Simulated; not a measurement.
# Run report: C2H10SSi, geometry relaxation

C2H10SSi, computed with RKS PBE0-D4/def2-SVP.

The input holds or restrains some coordinates. Figures and captions count atoms from 1; the log counts them from 0 in places.

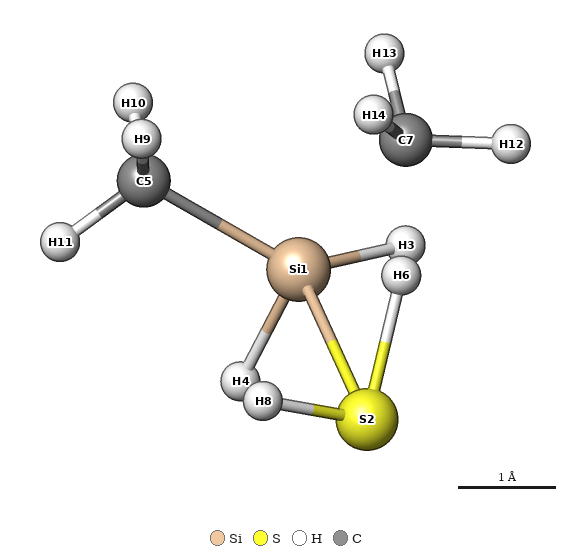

Figure 1. The structure as given in the input (ball-and-stick view, seen at a tilt; atoms are numbered from 1 in the order of the input). Bond lengths as drawn: C–H 1.08 to 1.10 Å, C–Si 1.91 Å, H–S 1.33 to 1.54 Å, H–Si 1.46 to 1.50 Å and S–Si 2.43 Å.

Input file
```yaml
crystal:
  periodic: [false, false, false]
  atoms:
    - {symbol: Si, position_ang: [-0.807500, -0.449600, 0.380400]}
    - {symbol: S, position_ang: [0.635800, -2.212900, -0.454200]}
    - {symbol: H, position_ang: [-2.056000, -0.444000, -0.383800]}
    - {symbol: H, position_ang: [-1.242100, -1.392000, 1.468700]}
    - {symbol: C, position_ang: [0.094200, 0.828600, 1.470200]}
    - {symbol: H, position_ang: [0.516100, -0.855500, -1.175200]}
    - {symbol: C, position_ang: [0.060800, 0.516000, -1.437000]}
    - {symbol: H, position_ang: [1.686600, -1.788400, 0.233600]}
    - {symbol: H, position_ang: [1.017200, 1.211700, 1.047900]}
    - {symbol: H, position_ang: [-0.571300, 1.673500, 1.608500]}
    - {symbol: H, position_ang: [0.311300, 0.432900, 2.457400]}
    - {symbol: H, position_ang: [-0.303600, 0.202200, -2.419100]}
    - {symbol: H, position_ang: [-0.451900, 1.467600, -1.261700]}
    - {symbol: H, position_ang: [1.110400, 0.809800, -1.535700]}
basis:
  gaussian: {orbitals: def2-SVP}
hamiltonian: {xc: pbe0, dispersion: d4}
relax: {f_tol: 0.04, max_steps: 150, escape_saddle: false, constraints: [{distance: [0, 6]}, {distance: [1, 5]}, {distance: [0, 1]}, {distance: [5, 6]}]}
```

Launched with:
```bash
dft run in.yaml --threads 8 --pin off --events-out ev --progress --plain --max-ram 19148MiB
```

Output
```
Functional definition: PBE0
  name "PBE0"
  cite "Adamo & Barone, J. Chem. Phys. 110, 6158 (1999) doi:10.1063/1.478522"
  cite "Perdew, Burke & Ernzerhof, Phys. Rev. Lett. 77, 3865 (1996) doi:10.1103/PhysRevLett.77.3865"
  parent pbe
  parameter a = 0.25
  parameter kappa = 0.804
  parameter beta = 0.06672455060314922
  exchange = (1 - a)*pbe_x(kappa = kappa, mu = beta*pi^2/3) + a*exact_x
  correlation = pbe_c(beta = beta)
1226 factors; integrals over basis functions are off by at most 4.0e-4 eV
mean field evaluation 1: about -20922.4225 eV, gradient 5.6e1 eV
mean field evaluation 2: about -20918.0689 eV, gradient 6.6e1 eV
mean field evaluation 4: about -20930.2763 eV, gradient 3.0e0 eV
mean field evaluation 8: about -20930.3125 eV, gradient 1.6e-1 eV
mean field evaluation 16: about -20930.3126 eV, gradient 1.6e-5 eV
mean field -20930.31261077 eV, -769.1748013703 hartree, gradient 1.6e-5 eV, S^2 0.000000; 0 other end points of the search recorded, 0 dependent functions left out
the calculation of the forces begins
reference -20930.31263863 eV, -769.1748023940 hartree; 26, 26 occupied and 88, 88 virtual orbitals, 1226 factors
relax step   1: F+E_penalty+E_count = -20930.58014534 eV  Δ(F+E_penalty+E_count) = +0.000e0 eV  max|allowed force component| = 1.110e0 eV/Å  Δτ_max = 0.0000 Å  (26 SCF iters, accepted)
  distance Si 0 - C 6 held at 2.233668 Å   reaction = -1.2533e-1 eV/Å
  distance S 1 - H 5 held at 1.541656 Å   reaction = -5.1808e-1 eV/Å
  distance Si 0 - S 1 held at 2.426705 Å   reaction = +4.3770e-1 eV/Å
  distance H 5 - C 6 held at 1.468622 Å   reaction = +2.1005e-1 eV/Å
these checks for a lower state are left out or cut short: starts, cluster_reference, orbital_swaps, neighbouring_geometries, increment
1226 factors; integrals over basis functions are off by at most 4.3e-4 eV
mean field -20930.45099568 eV, -769.1798869221 hartree, gradient 2.1e-5 eV, S^2 0.000000; 0 other end points of the search recorded, 0 dependent functions left out
[... from here on the field's lines of each further geometry are left out, up to the last ...]
relax step   2: F+E_penalty+E_count = -20930.71823036 eV  Δ(F+E_penalty+E_count) = -1.381e-1 eV  max|allowed force component| = 4.024e-1 eV/Å  Δτ_max = 0.1933 Å  (28 SCF iters, accepted)
relax step   3: F+E_penalty+E_count = -20930.74540658 eV  Δ(F+E_penalty+E_count) = -2.718e-2 eV  max|allowed force component| = 5.833e-1 eV/Å  Δτ_max = 0.1699 Å  (27 SCF iters, accepted)
relax step   4: F+E_penalty+E_count = -20930.76905631 eV  Δ(F+E_penalty+E_count) = -2.365e-2 eV  max|allowed force component| = 1.986e-1 eV/Å  Δτ_max = 0.0447 Å  (25 SCF iters, accepted)
relax step   5: F+E_penalty+E_count = -20930.76712848 eV  Δ(F+E_penalty+E_count) = +1.928e-3 eV  max|allowed force component| = 1.371e-1 eV/Å  Δτ_max = 0.0448 Å  (25 SCF iters, rejected (line search))
relax step   6: F+E_penalty+E_count = -20930.77195024 eV  Δ(F+E_penalty+E_count) = -2.894e-3 eV  max|allowed force component| = 9.875e-2 eV/Å  Δτ_max = 0.0224 Å  (25 SCF iters, accepted)
relax step   7: F+E_penalty+E_count = -20930.77334782 eV  Δ(F+E_penalty+E_count) = -1.398e-3 eV  max|allowed force component| = 6.235e-2 eV/Å  Δτ_max = 0.0517 Å  (25 SCF iters, accepted)
relax step   8: F+E_penalty+E_count = -20930.77523307 eV  Δ(F+E_penalty+E_count) = -1.885e-3 eV  max|allowed force component| = 4.043e-2 eV/Å  Δτ_max = 0.0496 Å  (24 SCF iters, accepted)
relax step   9: F+E_penalty+E_count = -20930.77614783 eV  Δ(F+E_penalty+E_count) = -9.148e-4 eV  max|allowed force component| = 1.834e-2 eV/Å  Δτ_max = 0.0226 Å  (26 SCF iters, accepted)
the calculation of the forces begins
reference -20930.50901622 eV, -769.1820191374 hartree; 26, 26 occupied and 88, 88 virtual orbitals, 1226 factors
relax step  10: F+E_penalty+E_count = -20930.77707797 eV  Δ(F+E_penalty+E_count) = -9.301e-4 eV  max|allowed force component| = 3.461e-2 eV/Å  Δτ_max = 0.0497 Å  (25 SCF iters, accepted)
```

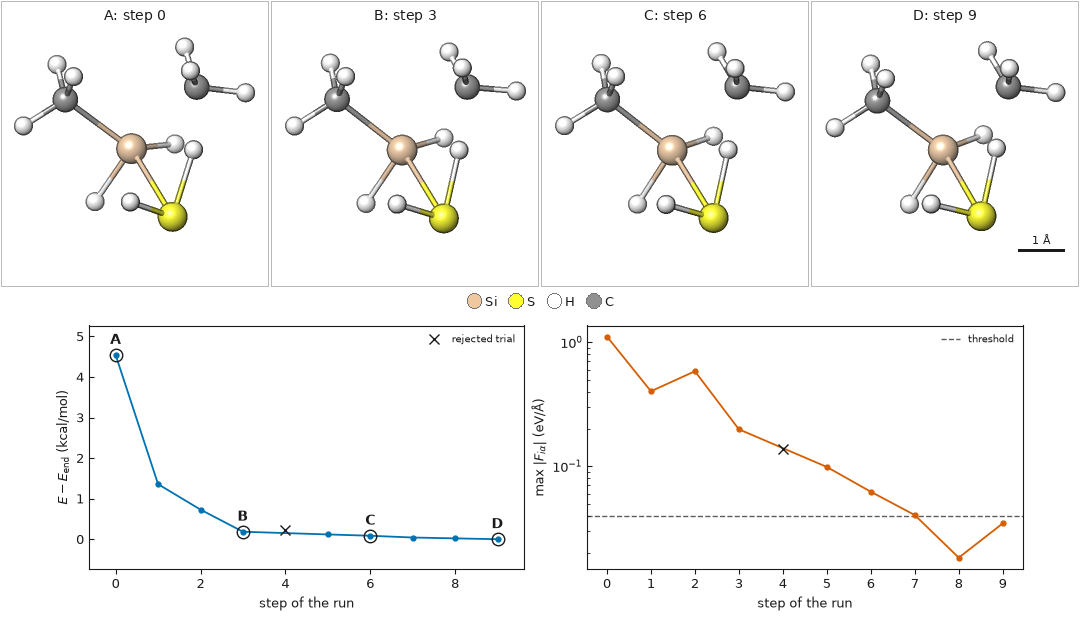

Figure 2. Frames of the restrained relaxation (ball-and-stick view, seen at a tilt) above the curves, on which the letters mark them (the first geometry is step 0 here and step 1 in the log).

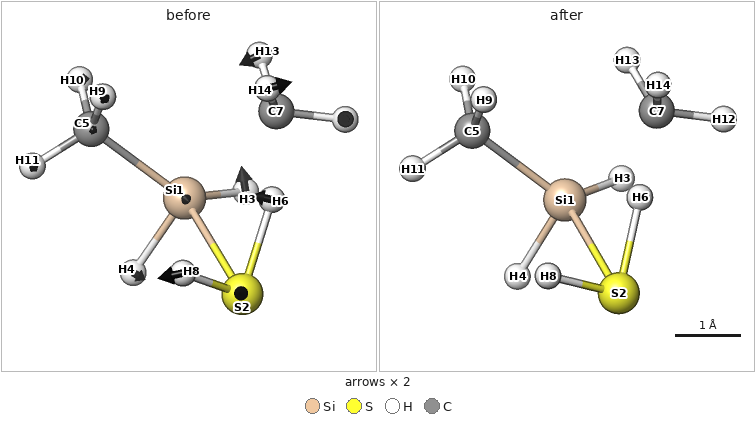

Figure 3. Before (left) and after (right) the restrained relaxation, at one scale (ball-and-stick view, seen at a tilt). The black arrows give the displacements, magnified 2 times. The largest moves after the best rigid fit, 0.21 Å, are those of H3, H8 and H14. By element the largest moves are H 0.21 Å, S 0.12 Å, Si 0.07 Å, C 0.06 Å. Distances before and after: Si1–H3 1.464 → 1.498 Å, S2–H8 1.326 → 1.352 Å, C5–H10 1.084 → 1.104 Å, Si1–C5 1.906 → 1.887 Å. Among the angles that change: H3–Si1–C5 134.4° → 124.0°, S2–Si1–H3 109.3° → 119.5°, Si1–S2–H6 58.3° → 52.4°. After 9 geometry steps the energy has fallen by 4.54 kcal/mol. Largest force component: 1.1 eV/Å at the start, 0.035 eV/Å at the end. The line search rejected the trial step at point 4 (counted from 0) and went back. (Atoms are counted from 1 in the order of the input.)

```
  distance Si 0 - C 6 held at 2.233668 Å   reaction = -5.5142e-1 eV/Å
  distance S 1 - H 5 held at 1.541656 Å   reaction = -1.1907e0 eV/Å
  distance Si 0 - S 1 held at 2.426705 Å   reaction = +1.7161e-1 eV/Å
  distance H 5 - C 6 held at 1.468622 Å   reaction = +5.2859e-1 eV/Å
1226 factors; integrals over basis functions are off by at most 4.3e-4 eV
mean field -20930.50898843 eV, -769.1820181163 hartree, gradient 8.1e-5 eV, S^2 0.000000; 1 other end points of the search recorded, 0 dependent functions left out
the calculation of the forces begins
reference -20930.50901622 eV, -769.1820191374 hartree; 26, 26 occupied and 88, 88 virtual orbitals, 1226 factors
Total energy: -20930.77710576 eV, -769.1918712463 hartree
Atom 0 at    -0.761857    -0.489517     0.343156 Å, force    -0.059839    -0.356994     0.412568 eV/Å
Atom 1 at     0.758723    -2.205398    -0.452135 Å, force     0.073732    -0.959041     0.499537 eV/Å
Atom 2 at    -2.041430    -0.238972    -0.393852 Å, force    -0.012560     0.001206    -0.004352 eV/Å
Atom 3 at    -1.276880    -1.464700     1.387794 Å, force    -0.001864    -0.005643    -0.003569 eV/Å
Atom 4 at     0.098676     0.791812     1.428881 Å, force    -0.028419     0.002669     0.027844 eV/Å
Atom 5 at     0.550243    -0.791824    -1.030968 Å, force    -0.349824     1.570842    -0.608684 eV/Å
Atom 6 at     0.056329     0.518153    -1.474657 Å, force     0.347946    -0.229409    -0.309876 eV/Å
Atom 7 at     1.684390    -1.791108     0.442099 Å, force    -0.017888    -0.001450    -0.007852 eV/Å
Atom 8 at     1.047656     1.155382     1.009015 Å, force     0.003729    -0.006724    -0.007507 eV/Å
Atom 9 at    -0.569853     1.664592     1.527611 Å, force     0.012630    -0.001981    -0.000404 eV/Å
Atom 10 at     0.272418     0.388033     2.437242 Å, force    -0.002596     0.004021    -0.014921 eV/Å
Atom 11 at    -0.465934     0.219483    -2.399581 Å, force     0.021935     0.010202     0.026819 eV/Å
Atom 12 at    -0.440159     1.422391    -1.089152 Å, force     0.025723    -0.023504    -0.016377 eV/Å
Atom 13 at     1.087680     0.821575    -1.735454 Å, force    -0.012705    -0.004193     0.006775 eV/Å
Dipole moment:     0.271894     0.267034     0.057193 e Å
```

Trajectory as extended XYZ (Å, eV, eV/Å), 8 of the 10 frames kept, from step=1 to step=10
```
14
Properties=species:S:1:pos:R:3:forces:R:3 step=1 energy=-20930.58014
Si   -0.8075   -0.4496    0.3804    1.3220  -0.3236   0.3403
S     0.6358   -2.2129   -0.4542   -0.5125  -0.7457  -0.2578
H    -2.0560   -0.4440   -0.3838   -0.5699   0.2986  -0.3555
H    -1.2421   -1.3920    1.4687   -0.1591  -0.1894   0.2584
C     0.0942    0.8286    1.4702   -0.3122  -0.3685  -0.4294
H     0.5161   -0.8555   -1.1752   -0.4610   0.6559   0.2307
C     0.0608    0.5160   -1.4370    0.1698  -0.1243  -0.1959
H     1.6866   -1.7884    0.2336    0.5177   0.2683   0.4414
H     1.0172    1.2117    1.0479    0.3803   0.1764  -0.3530
H    -0.5713    1.6735    1.6085   -0.3996   0.5953   0.0721
H     0.3113    0.4329    2.4574   -0.0172  -0.3497   0.4172
H    -0.3036    0.2022   -2.4191   -0.0883  -0.1292  -0.4253
H    -0.4519    1.4676   -1.2617   -0.3005   0.1301   0.3842
H     1.1104    0.8098   -1.5357    0.4303   0.1059  -0.1273
14
Properties=species:S:1:pos:R:3:forces:R:3 step=2 energy=-20930.71823
Si   -0.7345   -0.4975    0.3731   -0.2138  -0.2997   0.1181
S     0.6745   -2.2622   -0.5154    0.1865  -0.5064   0.9191
H    -2.0033   -0.3726   -0.4055   -0.1081   0.0779   0.0554
H    -1.2230   -1.4273    1.4722    0.0778  -0.0771  -0.0008
C     0.1038    0.8295    1.4407   -0.0005  -0.2365  -0.1623
H     0.4825   -0.8628   -1.1331   -0.2815   1.4175  -0.2156
C     0.0729    0.5118   -1.4487    0.3065   0.2604  -0.4187
H     1.5725   -1.7572    0.3864   -0.1087  -0.2408  -0.3890
H     1.0271    1.2233    1.0009    0.0996   0.0636  -0.0485
H    -0.5833    1.6769    1.5765   -0.1244   0.0761  -0.0357
H     0.3176    0.4138    2.4326    0.0228  -0.0303   0.1077
H    -0.3310    0.2434   -2.4413   -0.0032  -0.0779   0.0091
H    -0.4903    1.4247   -1.1498    0.1264  -0.4024   0.0793
H     1.1146    0.8559   -1.5886    0.0207  -0.0244  -0.0181
14
Properties=species:S:1:pos:R:3:forces:R:3 step=4 energy=-20930.76906
Si   -0.7545   -0.4866    0.3657   -0.0638  -0.4160   0.4425
S     0.6749   -2.2560   -0.4798    0.2142  -0.8003   0.6050
H    -2.0362   -0.3109   -0.3912    0.0121   0.0144   0.0302
H    -1.2356   -1.4358    1.4536   -0.0196   0.0124  -0.0324
C     0.0937    0.8282    1.4310   -0.0324  -0.0523  -0.0511
H     0.4867   -0.8438   -1.0690   -0.3340   1.5375  -0.5628
C     0.0749    0.5130   -1.4515    0.3338  -0.0604  -0.3637
H     1.6913   -1.8222    0.3124   -0.1703  -0.0750  -0.1043
H     1.0324    1.2035    0.9988   -0.0010   0.0091   0.0100
H    -0.5890    1.6894    1.5332    0.0026  -0.0022  -0.0127
H     0.2818    0.4287    2.4386    0.0023   0.0112  -0.0219
H    -0.3344    0.2369   -2.4405    0.0100  -0.0286   0.0762
H    -0.5013    1.3927   -1.1116    0.0845  -0.1254  -0.0153
H     1.1155    0.8629   -1.5896   -0.0383  -0.0245   0.0004
14
Properties=species:S:1:pos:R:3:forces:R:3 step=5 energy=-20930.76713 accepted=F
Si   -0.7463   -0.4961    0.3698   -0.0021  -0.3393   0.4541
S     0.6857   -2.2584   -0.4860    0.1274  -0.8328   0.6229
H    -2.0146   -0.2731   -0.3807   -0.1371  -0.0429  -0.0372
H    -1.2565   -1.4244    1.4605    0.0217  -0.0745  -0.0528
C     0.0926    0.8218    1.4295    0.0576  -0.1343  -0.0475
H     0.4926   -0.8460   -1.0729   -0.3545   1.5922  -0.5342
C     0.0754    0.5118   -1.4463    0.4231  -0.1509  -0.3995
H     1.7026   -1.8241    0.3017   -0.1302  -0.0535  -0.0723
H     1.0248    1.2124    0.9981    0.0009   0.0234   0.0126
H    -0.6149    1.6605    1.5124   -0.0343   0.1174   0.0346
H     0.2816    0.4353    2.4411    0.0023   0.0137   0.0020
H    -0.3507    0.2316   -2.4255   -0.0005  -0.0096   0.0206
H    -0.4880    1.3943   -1.0999    0.0464  -0.0899   0.0120
H     1.1156    0.8545   -1.6020   -0.0206  -0.0189  -0.0155
14
Properties=species:S:1:pos:R:3:forces:R:3 step=6 energy=-20930.77195
Si   -0.7511   -0.4879    0.3648   -0.0734  -0.4070   0.4184
S     0.6844   -2.2523   -0.4808    0.1269  -0.8699   0.5487
H    -2.0326   -0.3044   -0.3886   -0.0027   0.0178   0.0127
H    -1.2382   -1.4403    1.4451   -0.0089   0.0017  -0.0068
C     0.0922    0.8272    1.4301   -0.0187  -0.0373  -0.0287
H     0.4881   -0.8403   -1.0676   -0.2990   1.5660  -0.5488
C     0.0747    0.5156   -1.4519    0.3502  -0.1469  -0.3618
H     1.6929   -1.8318    0.3222   -0.0986  -0.0244  -0.0604
H     1.0303    1.2080    1.0008   -0.0055  -0.0015   0.0068
H    -0.5959    1.6846    1.5271    0.0028   0.0031  -0.0057
H     0.2789    0.4319    2.4393    0.0027   0.0089  -0.0152
H    -0.3546    0.2377   -2.4309    0.0071  -0.0146   0.0481
H    -0.4856    1.3987   -1.1011    0.0504  -0.0786  -0.0088
H     1.1165    0.8531   -1.6086   -0.0334  -0.0171   0.0015
14
Properties=species:S:1:pos:R:3:forces:R:3 step=7 energy=-20930.77335
Si   -0.7462   -0.4935    0.3636   -0.1584  -0.3987   0.3606
S     0.7029   -2.2476   -0.4804    0.0465  -0.9490   0.4999
H    -2.0192   -0.2753   -0.3935   -0.0335  -0.0227   0.0236
H    -1.2501   -1.4562    1.4265    0.0106   0.0161   0.0019
C     0.0870    0.8209    1.4270    0.0543   0.0408   0.0242
H     0.4980   -0.8316   -1.0546   -0.2897   1.6335  -0.5843
C     0.0743    0.5174   -1.4513    0.4556  -0.3051  -0.3009
H     1.6929   -1.8235    0.3357   -0.0011   0.0066   0.0080
H     1.0258    1.2037    0.9991   -0.0183  -0.0234   0.0151
H    -0.6012    1.6799    1.5157    0.0017  -0.0238  -0.0031
H     0.2739    0.4354    2.4390    0.0007  -0.0015   0.0226
H    -0.3977    0.2287   -2.4038   -0.0115   0.0219  -0.0453
H    -0.4548    1.4038   -1.0750   -0.0279   0.0276  -0.0065
H     1.1145    0.8379   -1.6479   -0.0292  -0.0223  -0.0157
14
Properties=species:S:1:pos:R:3:forces:R:3 step=9 energy=-20930.77615
Si   -0.7544   -0.4886    0.3504   -0.1223  -0.3837   0.3977
S     0.7308   -2.2262   -0.4643    0.0437  -0.9374   0.4991
H    -2.0352   -0.2665   -0.3967    0.0183   0.0096   0.0118
H    -1.2622   -1.4512    1.4106   -0.0010  -0.0118  -0.0044
C     0.0930    0.8066    1.4308   -0.0047  -0.0168   0.0066
H     0.5261   -0.8119   -1.0428   -0.3245   1.5861  -0.6091
C     0.0665    0.5167   -1.4675    0.3903  -0.2506  -0.3074
H     1.6834   -1.7984    0.3930    0.0069  -0.0021   0.0105
H     1.0325    1.1893    1.0068    0.0007   0.0016  -0.0056
H    -0.5930    1.6644    1.5376    0.0071   0.0088  -0.0017
H     0.2797    0.4010    2.4357   -0.0003   0.0048  -0.0028
H    -0.4383    0.2278   -2.4045    0.0027   0.0076   0.0139
H    -0.4333    1.4193   -1.0843    0.0013  -0.0122  -0.0137
H     1.1042    0.8177   -1.7048   -0.0183  -0.0038   0.0052
14
Properties=species:S:1:pos:R:3:forces:R:3 step=10 energy=-20930.77708
Si   -0.7619   -0.4895    0.3432   -0.0598  -0.3570   0.4126
S     0.7587   -2.2054   -0.4521    0.0737  -0.9590   0.4995
H    -2.0414   -0.2390   -0.3939   -0.0126   0.0012  -0.0044
H    -1.2769   -1.4647    1.3878   -0.0019  -0.0056  -0.0036
C     0.0987    0.7918    1.4289   -0.0284   0.0027   0.0278
H     0.5502   -0.7918   -1.0310   -0.3498   1.5708  -0.6087
C     0.0563    0.5182   -1.4747    0.3479  -0.2294  -0.3099
H     1.6844   -1.7911    0.4421   -0.0179  -0.0014  -0.0079
H     1.0477    1.1554    1.0090    0.0037  -0.0067  -0.0075
H    -0.5699    1.6646    1.5276    0.0126  -0.0020  -0.0004
H     0.2724    0.3880    2.4372   -0.0026   0.0040  -0.0149
H    -0.4659    0.2195   -2.3996    0.0219   0.0102   0.0268
H    -0.4402    1.4224   -1.0892    0.0257  -0.0235  -0.0164
H     1.0877    0.8216   -1.7355   -0.0127  -0.0042   0.0068
```

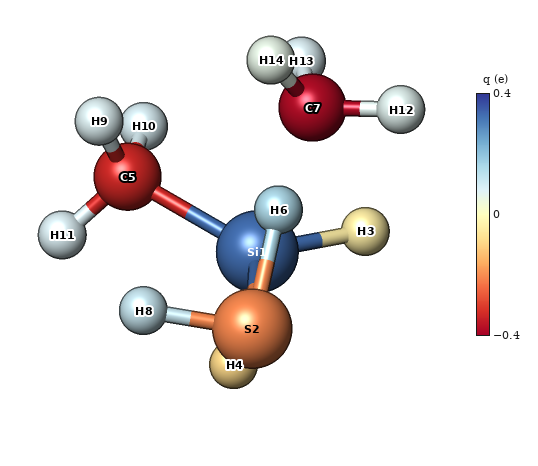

Figure 4. Mulliken charges, as the colour of each atom (ball-and-stick view, seen at a tilt; atoms are numbered from 1 in the order of the input; Mulliken charges depend strongly on the basis). By element: Si +0.33, S −0.21, H −0.09 to +0.15 and C −0.38 to −0.33 e.

Results in brief

- outcome: converged under the restraints of the input
- total energy: −20930.7771 eV
- mean-field energy: −20930.5090 eV
- dispersion energy: −0.2681 eV
- SCF solution under orbital rotations: stable
- largest force (length of the vector) at the end, held atoms and coordinates included: 1.721 eV/Å
- dipole moment: 1.85 D
- hardware: 8 threads of Intel Xeon, 31 GiB of memory available, shared host
- wall time: 7.5 s (CPU time 42 s)
- peak memory: 0.3 GiB
